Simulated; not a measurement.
# Phonon dispersion of WP

WP, orthorhombic, space group Pnma (No. 62), a = 5.688 Å, b = 3.227 Å and c = 6.223 Å. The phonons were computed with PBEsol by linear response on a 2 × 4 × 2 mesh of wavevectors, at the computed lattice constants. The density of states is smoothed a little. Dots mark the points of the path between which the lines are smooth curves.

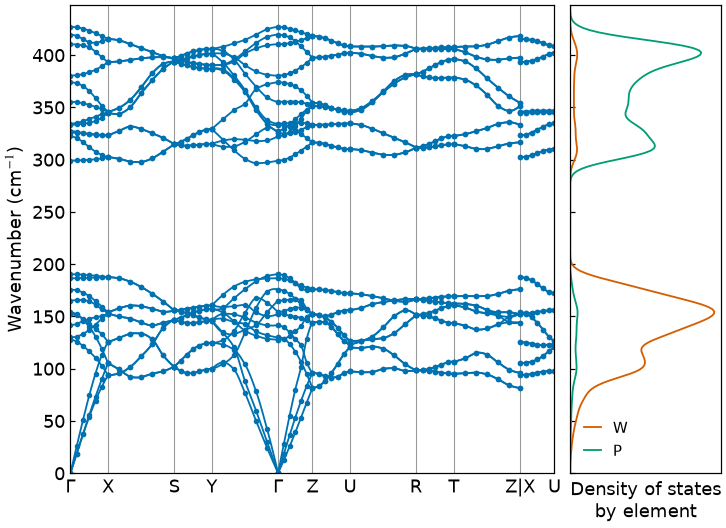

The highest frequency on these lines is 427 cm⁻¹, at Γ. A gap from 190 to 297 cm⁻¹ parts the lower 12 branches from the upper 12. W has most of the kinetic energy under the gap (about 95 %), P over it (about 95 %). Half of the modes lie below 190 cm⁻¹. At 300 K the thermal energy kT corresponds to 209 cm⁻¹; the harmonic heat capacity then reaches 87 % of the classical 3R per mole of atoms. The zero-point energy comes to 46 meV per atom.

Run time: 3 min on 1 × NVIDIA GB200 (shared by up to 2 runs) with 16 threads of Arm Neoverse V2, shared host (DFPT phonons and electron-phonon coupling, PBEsol, PW, 8 atoms, k-mesh 6×12×6, cutoff 420 eV, q-mesh 2×4×2, dense mesh 12×16×8).
